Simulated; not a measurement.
# Migration path: V_Na in Na₃BrO

A Na vacancy in Na₃BrO (Pm3̄m), in a supercell of 40 atoms with charge −1. A path for a Na atom between two relaxed sites was found by the nudged elastic band method with three images, the highest of which climbs to the saddle (PBEsol). Points are images; the line only guides the eye.

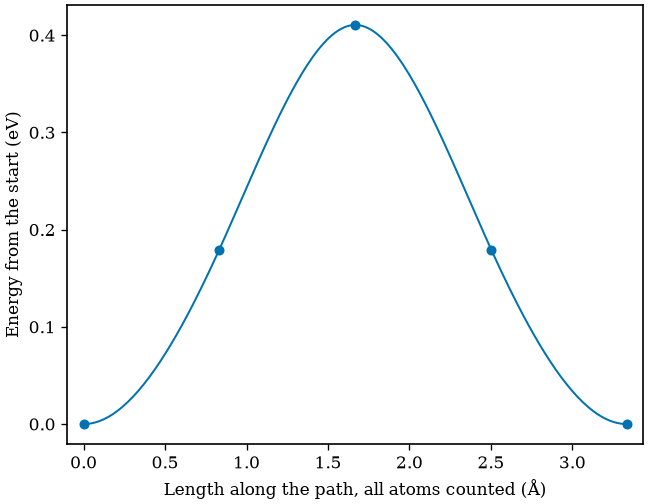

The barrier is 0.41 eV, the same both ways to within 0.01 eV. At the highest image the moving Na atom is 2.12 Å from its nearest neighbour, an O atom, against 2.23 Å at the start. With an assumed attempt frequency of 10¹³ per second, that means about 6.7 × 10⁷ hops per second at 400 K. No image-charge correction is applied; it largely cancels along a path at fixed charge. Whether Na₃BrO takes this structure at room conditions isn't tested here.

Unless a measurement is named, the values are calculated.

The run (nudged elastic band, PBEsol, Na23Br8O8, 39 atoms, charge -1, k-mesh 1×1×1, cutoff 420 eV) took 54 s on 8 threads of Arm Neoverse V2, shared host.
